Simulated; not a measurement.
**Single-point calculation of PdTe**

System: PdTe (P6₃/mmc, 4 atoms in the cell).
Method: DFT PBEsol, scalar-relativistic, plane waves, PAW, no spin polarisation.

The structure derives from an entry of the Crystallography Open Database. It belongs to a series of runs on one base structure; here: strain +0.015 along x and y, -0.030 along z, atoms carried along. Figures and captions count atoms from 1; the log counts them from 0 in places.

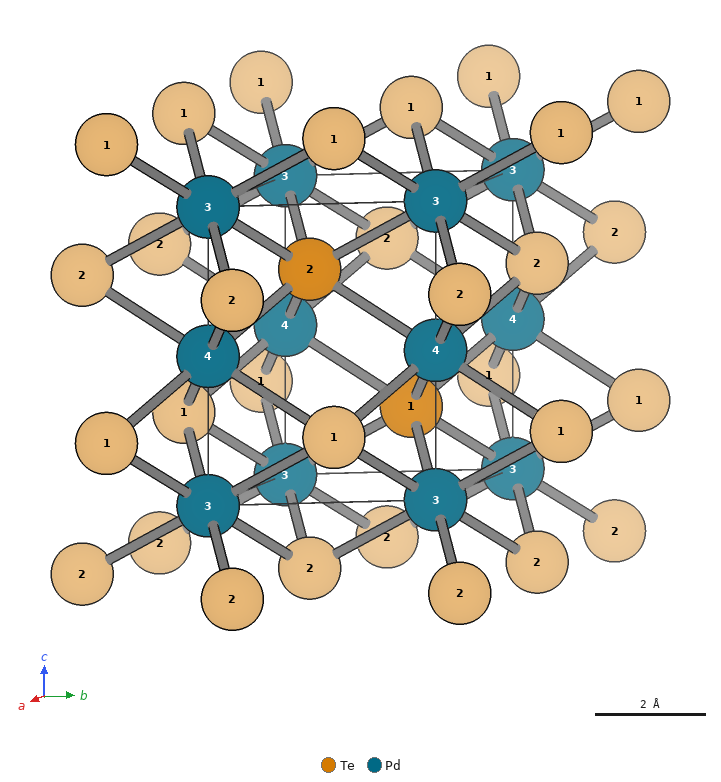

Figure 1. The input geometry (ball-and-stick view of the cell of the calculation, seen slightly off an axis; neighbours outside the cell are drawn fainter; atoms are numbered from 1 in the order of the input). An atom can appear more than once, as a periodic image.

## Input file
```yaml
crystal:
  lattice:
    - [4.2143797072, 0.0, 0.0]
    - [-2.1071898536, 3.6497598876, 0.0]
    - [0.0, 0.0, 5.501743]
  atoms:
    - { symbol: Te, position: [0.3333333333, 0.6666666667, 0.25] }
    - { symbol: Te, position: [0.6666666667, 0.3333333333, 0.75] }
    - { symbol: Pd, position: [0.0, 0.0, 0.0] }
    - { symbol: Pd, position: [0.0, 0.0, 0.5] }
basis:
  ecutwfc: 420
kpoints:
  mp_grid: { grid: [12, 12, 8] }
hamiltonian:
  xc: pbesol
scf:
  occupations: { method: gaussian, width: 0.15 }
output:
  forces: true
  stress: true
  eigenvalues: true
  write_density: true
  write_potential: true
  elf: true
  volumetric_format: npy
```

Run on 1 thread of Arm Neoverse V1, 24 GiB of memory available, shared host.

Launched with:
```bash
dft run input.yaml --threads 1 --pin off --max-ram 2560MiB --backend cpu --events-out ev --progress --plain --runs-dir out
```

## The program's output
```
Engine: dft, aarch64-unknown-linux-gnu
Pseudopotentials: kind: paw
Pseudopotential: Te, paw, valence charge 16, recommended cutoff 420 eV (normal), Te.paw
Pseudopotential: Pd, paw, valence charge 18, recommended cutoff 420 eV (normal), Pd.paw
Functional definition: PBEsol
  exchange = pbesol_x
  correlation = pbesol_c
Crystal: 4 atoms, lattice volume = 84.625 Å³
Basis set: ecut = 420 eV, 1645 PW (Γ), exchange–correlation on 60×60×80 points (8 copies of the dense FFT grid, shifted against one another)
Bands: 41, of which v1, the nominal top of the filled ones, is band 34 counted from 1 (33 counted from 0)
Symmetry: 24 space group operations
Space group: P63/mmc (ITA 194), of the structure as read, at distance tolerance 4.4e-5 Å
k-points: 95 of 1152
Non-local potential: Te, projectors of the file, l = 0: 2, l = 1: 2, l = 2: 2, l = 3: 2
Non-local potential: Pd, projectors of the file, l = 0: 2, l = 1: 2, l = 2: 2, l = 3: 1
PAW form: soft (Blöchl's): semilocal exchange-correlation on the pseudo side does not see the compensation charge
PAW frozen core: Te, regenerated for the run's functional, and the local potential with it (the file was generated under x = pbe(κ = 0.804, μ = 0.2195149727645171), c = pbe(β = 0.06672455060314922))
PAW frozen core: Pd, regenerated for the run's functional, and the local potential with it (the file was generated under x = pbe(κ = 0.804, μ = 0.2195149727645171), c = pbe(β = 0.06672455060314922))
PAW one-centre angular grid: Te, 590 points (default); XC on 64 Gauss nodes
PAW one-centre angular grid: Pd, 590 points (default); XC on 64 Gauss nodes
Initial density: superposition of atomic densities (neutral atoms: chi_scale 0, normalization atom), corrected by the library's trained network
Initial wavefunctions: pseudopotential atomic-orbital guess
Functional: x = pbesol(κ = 0.804, μ = 0.12345679012345678), c = pbesol(β = 0.046)
SCF iter   1: F=—  HF=-27617.847085 eV  |F-HF|=—  |Δ(HF+E_count)|=         —  Δρ=8.83e-3  dr2=7.29e-2  ethr=1.77e-3  ⟨swp⟩=7.1  Hψ=15838  notcnv=0
preconditioner: auto → LDOS  [metal: Δε(μ)=0.023 eV  Ē_g=8.644 eV  σ=0.150 eV  W_gap=0.08  n_scr=22 (ndim 8)  ℏωp=22.8 eV  f_vac=0.022  D(μ)=2.34/eV (n_scr^D=20)  β→1.0]
SCF iter   2: F=—  HF=-27617.839593 eV  |F-HF|=—  |Δ(HF+E_count)|=   7.49e-3  Δρ=6.18e-3  dr2=2.45e-2  ethr=1.07e-4  ⟨swp⟩=2.0  Hψ=7954  notcnv=0  defer=27
SCF iter   3: F=—  HF=-27617.831515 eV  |F-HF|=—  |Δ(HF+E_count)|=   8.08e-3  Δρ=8.90e-4  dr2=7.78e-4  ethr=3.60e-5  ⟨swp⟩=2.0  Hψ=6778  notcnv=0  defer=27
SCF iter   4: F=—  HF=-27617.831379 eV  |F-HF|=—  |Δ(HF+E_count)|=   1.36e-4  Δρ=7.47e-5  dr2=4.87e-6  ethr=1.14e-6  ⟨swp⟩=2.0  Hψ=4828  notcnv=0  defer=27
SCF iter   5: F=—  HF=-27617.831382 eV  |F-HF|=—  |Δ(HF+E_count)|=   3.53e-6  Δρ=1.48e-5  dr2=1.62e-7  ethr=7.16e-9  ⟨swp⟩=2.9  Hψ=7550  notcnv=0  defer=27
SCF iter   6: F=-27617.831382 eV  HF=-27617.831382 eV  |F-HF|=3.49e-10  |Δ(HF+E_count)|=   1.81e-8  Δρ=1.93e-6  dr2=2.31e-9  ethr=1.47e-10  ⟨swp⟩=13.6  Hψ=26872  notcnv=0
SCF 1 converged in 6 iterations: F = -27617.831382 eV  dr2 = 2.31e-9
  greatest PAW one-centre occupation: 0.999 electrons in one spin orbital (limit 2), on the Pd atom at site 2 (counted from 0), in its partial waves of l = 0
```

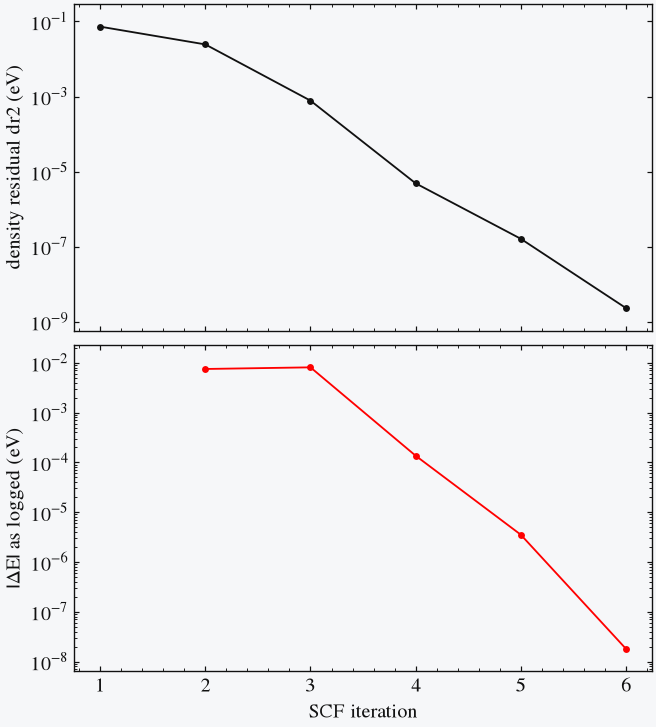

Figure 2. Convergence of the self-consistent field: density residual dr2 and size of the energy change against the SCF iteration. The residual falls at every step.

```
SCF converged after 6 iterations
Free energy (F): -27617.831382 eV
Harris-Foulkes:  -27617.831382 eV  (|F-HF|=3.49e-10)
Internal energy: -27617.805508 eV  (E = F + TS)
E sigma→0 (E₀):  -27617.818445 eV
Entropy (-TS):   -0.025874 eV (-6.468 meV/atom)
Fermi energy:    14.792752 eV
--- Per-component energies (eV) ---
  E_band       = -826.429313
  E_kinetic    = 1393.395926
  E_local      = -6559.024352  (includes V_loc(G=0)·N_el)
  E_nonlocal   = -175.593659
  E_hartree    = 3285.289358
  E_xc         = -583.745424
  E_vxc        = -632.922708  (∫ρ·V_xc dr)
  E_paw        = -16541.285854  (= ΣΔE_a)
  E_vpaw       = -1422.863332  (= ΣTr[D̂ρ^β])
  E_aug_tail   = 0.000065  (compensation charges beyond the density's cutoff)
  E_ewald      = -8438.196247
  E_core_change = 1.354679  (= ΣΔE_core)
  E_smearing   = -0.025874  (= −TS)
  E_closure    = 0.000000  (closes the sum)
  Σ components = -27617.831382   (vs F -27617.831382, Δ=0.00e0)
--- Forces (eV/Å), atoms counted from 1 ---
  atom   1  Te    -0.00000000     0.00000000     0.00000000
  atom   2  Te     0.00000000     0.00000000     0.00000000
  atom   3  Pd     0.00000000     0.00000000    -0.00000000
  atom   4  Pd     0.00000000    -0.00000000     0.00000000
  max |Σ_I F_I| component: 1.05e-30 eV/Å
--- Stress (GPa, compression-positive) ---
       -1.795571      -0.000000      -0.000000
       -0.000000      -1.795571      -0.000000
       -0.000000      -0.000000       1.450253
  P = ⅓ Tr σ = -0.7136 GPa (-7.136 kbar)
--- Band table (eV; the first three rows and the last of 95) ---
  k-point 0: bands = ["-69.7486", "-69.7298", "-35.5991", "-35.5447", "-35.5447", "-35.5226", "-35.5226", "-35.3744", "-22.6803", "-22.6803", "-22.6761", "-22.6761", "-22.6742", "-22.6742", "-22.6732", "-22.6717", "-22.6672", "-22.6672", "1.2983", "3.8528", "8.3921", "9.2772", "9.2772", "10.1665", "11.0575", "11.0575", "11.6510", "11.6510", "12.8265", "12.8265", "13.6162", "13.6162", "14.8277", "15.4269", "16.4730", "16.4730", "16.9186", "17.9592", "19.8986", "19.8986", "22.8069"]
  k-point 1: bands = ["-69.7479", "-69.7305", "-35.5906", "-35.5439", "-35.5439", "-35.5234", "-35.5234", "-35.3831", "-22.6800", "-22.6800", "-22.6762", "-22.6762", "-22.6740", "-22.6740", "-22.6731", "-22.6717", "-22.6676", "-22.6676", "1.3628", "3.6808", "8.6348", "9.3352", "9.3352", "10.2523", "11.1038", "11.1038", "11.4838", "11.4838", "12.6242", "12.6242", "13.9420", "13.9420", "14.5418", "14.9914", "16.4282", "16.4282", "17.1915", "18.3254", "19.9188", "19.9188", "22.4190"]
  k-point 2: bands = ["-69.7458", "-69.7326", "-35.5665", "-35.5415", "-35.5415", "-35.5258", "-35.5258", "-35.4077", "-22.6793", "-22.6793", "-22.6765", "-22.6765", "-22.6735", "-22.6735", "-22.6729", "-22.6718", "-22.6685", "-22.6685", "1.5536", "3.2625", "9.2516", "9.5070", "9.5070", "10.4827", "11.0802", "11.0802", "11.2387", "11.2387", "12.3219", "12.3219", "13.9287", "14.1255", "14.5247", "14.5247", "16.2857", "16.2857", "17.8065", "18.9705", "19.9990", "19.9990", "21.7046"]
  k-point 94: bands = ["-69.7392", "-69.7392", "-35.5349", "-35.5349", "-35.5345", "-35.5345", "-35.4873", "-35.4873", "-22.6769", "-22.6769", "-22.6753", "-22.6753", "-22.6744", "-22.6744", "-22.6731", "-22.6731", "-22.6682", "-22.6682", "3.0602", "3.0602", "9.0062", "9.0062", "9.7457", "9.7457", "10.5563", "10.5563", "11.7439", "11.7439", "11.8593", "11.8593", "12.4925", "12.4925", "12.8517", "12.8517", "17.0146", "17.0146", "20.3498", "20.3498", "20.3828", "20.3828", "22.9278"]
```

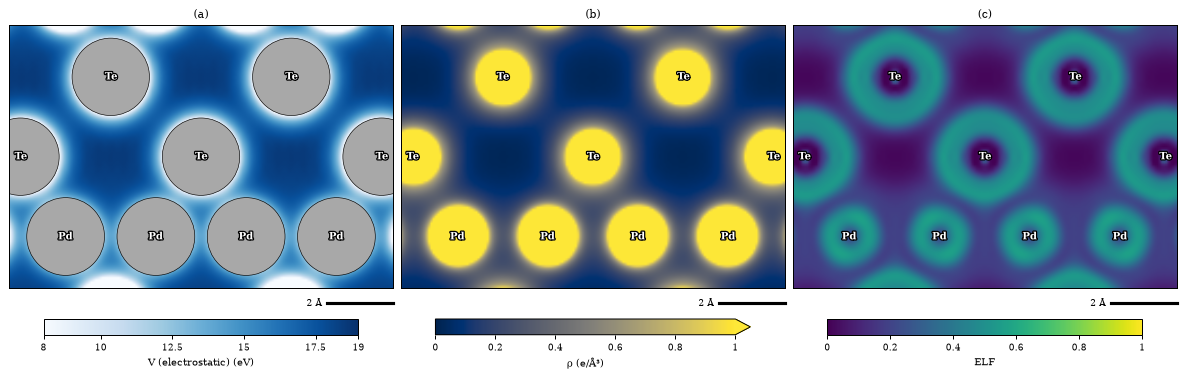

Figure 3. (a) electrostatic potential energy of an electron; (b) valence electron density; (c) electron localisation function on the (110) plane of the conventional cell. Grey discs, where drawn, cover atomic cores. Atoms in the plane: Te and Pd. Te–Pd (2.80 Å): ρ is about 0.35 e/Å³ halfway; the ELF peaks at about 0.55 in the valence shell of Te, 1.2 Å from its nucleus, and drops to about 0.20 between the two atoms. Away from the nuclei the density in this plane falls to 0.03 e/Å³ at its lowest. The strong features right at Pd lie inside the PAW spheres (semicore, d or f shells) and say nothing about bonding. Outside the cores the potential energy rises away from the atoms and is highest about 2.4 Å from the nearest atoms; outside the discs it spans about 11 eV, and its zero is arbitrary. Core electrons are frozen (PAW), so the fields are smoothed inside the atomic spheres.

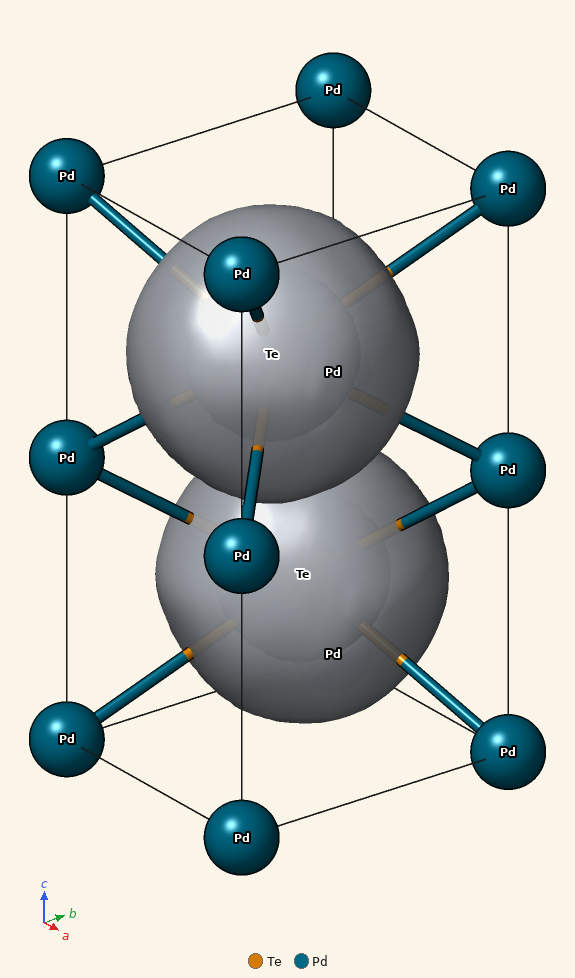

Figure 4. Isosurface of the ELF at 0.45 (grey), seen at an oblique angle. Only the valence region is drawn (cores and ρ < 0.01 e/Å³ removed). Sticks mark near contacts. The outline is the cell set on symmetry axes. Values along the shortest contacts: Te–Pd (2.80 Å): the ELF peaks at about 0.55 in the valence shell of Te, 1.2 Å from its nucleus, and drops to about 0.20 between the two atoms.

## Results in brief

| quantity | value |
| --- | --- |
| outcome | converged |
| space group (tolerance 0.01 Å) | P6₃/mmc (194) |
| electrons treated | 68 |
| free energy | −27617.8314 eV |
| Fermi energy | 14.793 eV |
| gap on the k-point mesh | none (metallic) |
| pressure | −0.71 GPa |
| largest force (length of the vector) | under 0.001 eV/Å |
| wall time | 24 s |
| peak memory | 0.48 GiB |
